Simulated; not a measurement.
# Atoms in NbH₂

NbH₂, cubic, space group Fm3̄m (No. 225); a = 4.518 Å. This is the relaxed structure, by PBEsol.

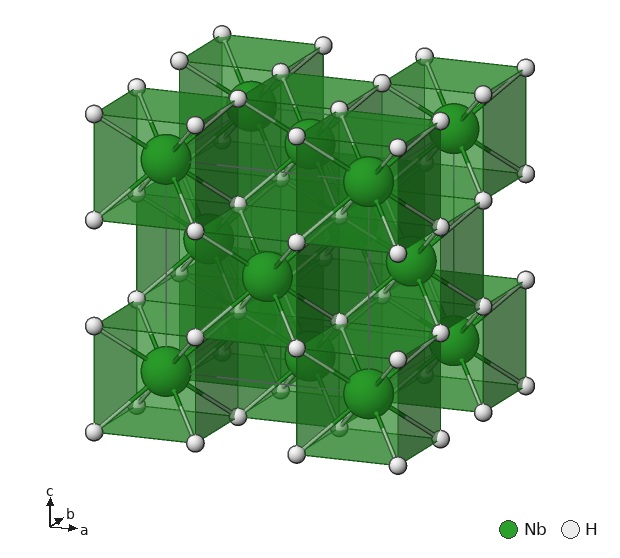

The Nb atoms sit inside the shaded polyhedra. The frame is the conventional cell. Atoms beyond the cell are drawn where they complete the neighbours of those inside.

Around each Nb lie eight H, at the corners of a regular cube, 1.96 Å away. The NbH₈ cubes share edges with one another. Each H is bound to four Nb. Taken together, the bonds run through the whole crystal in three dimensions.

The conventional cell holds 4 formula units in 92.2 Å³, which makes a density of 6.84 g/cm³. Whether NbH₂ takes this structure at room conditions isn't tested here.

The run (cell relaxation, PBEsol, NbH2, 3 atoms, k-mesh 15×15×15, cutoff 420 eV) took 9.2 s on 1 thread of Arm Neoverse V1, shared host.
